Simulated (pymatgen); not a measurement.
# Powder pattern of VSe₂

VSe₂ is trigonal, space group P3̄m1 (No. 164). What is shown is a simulation from the crystal structure: Cu Kα radiation (1.5418 Å), from 0° to 80°, kinematic theory, the atoms at rest. Lines under 0.5 % of the strongest are left out.

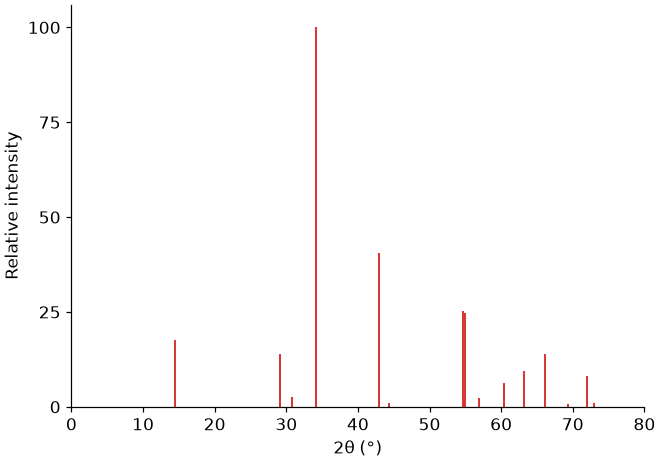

## Read from the plot

1. What d belongs to the highest line, at 2θ = 34.15°?
2. Where would the line at 54.72° stand with Co Kα radiation (1.79026 Å)?
3. (110) stands at 54.72° and (001) at 14.44°. What are a and c of this trigonal cell?

## Answers

1. d = λ / (2 sin θ) = 1.5418 / (2 × sin 17.075°) = 2.625 Å; the planes are (011).
2. The spacing stays at 1.677 Å, so sin θ = 1.79026 / (2 × 1.677) = 0.5335 and 2θ = 64.5°.
3. (110) gives a = d√(4(h² + hk + k²)/3) = 1.677 × 2.000 = 3.36 Å; (001) gives c = d = 6.134 Å.

Cost of the run (pymatgen, X-ray powder pattern, VSe2): 1.4 s of wall time on 1 thread of Arm Neoverse V2, shared host.
